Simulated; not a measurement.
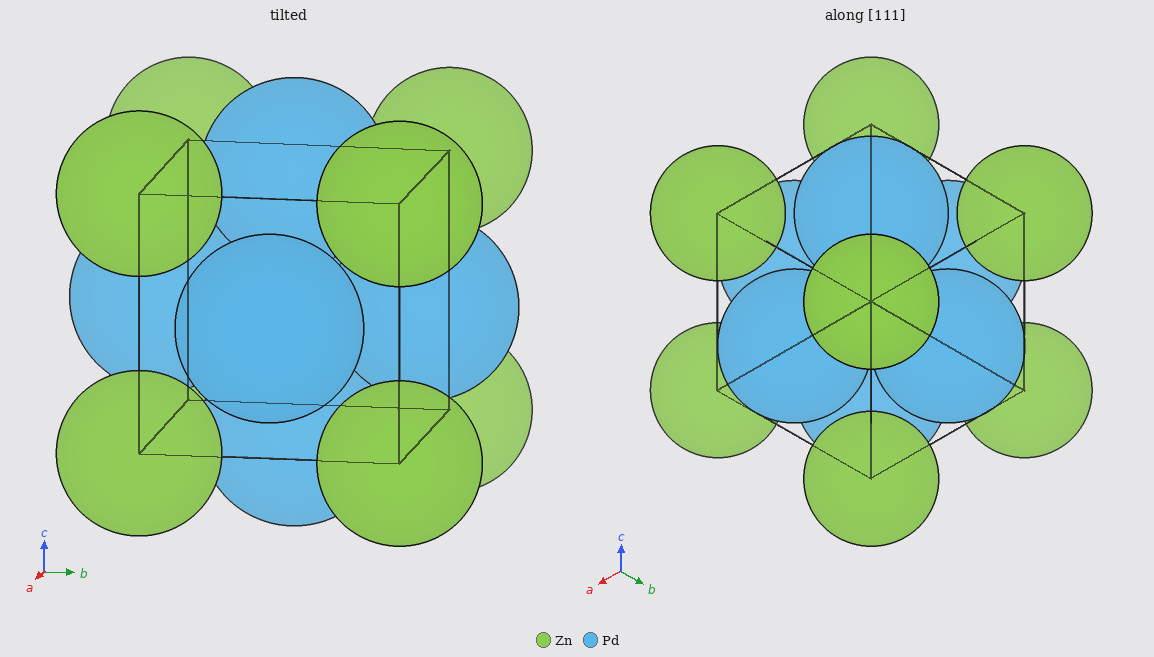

Space-filling drawing of the structure, looking slightly off an axis and along [111]. Lines trace the edges of the conventional unit cell.

Caption:

The material is ZnPd3. Its lattice is primitive cubic, its space group Pm-3m (No. 221). This arrangement goes by the name Cu₃Au (L1₂) type. The cell comprises 1 formula unit: 1 Zn, 3 Pd. The Zn atoms are each bonded to twelve Pd in a cuboctahedral arrangement. Pd is coordinated by eight Pd and four Zn in a cuboctahedral arrangement.

The model was built from a structure listed in the Materials Project. Earlier steps of the study may have refined or changed the cell and positions. The program was used for an electronic-structure calculation on it.

At this level of theory the cell isn't at rest (stretched, at -10 GPa), so its distances can differ from those at equilibrium, the more so the softer the solid.

Run time: the LDA single point behind this (4 atoms in its input) needed 1.3 s of wall time on one thread of Intel Xeon 6975P-C (Granite Rapids), with a peak memory of 0.36 GiB. The host was shared with other jobs. The program was a development build.
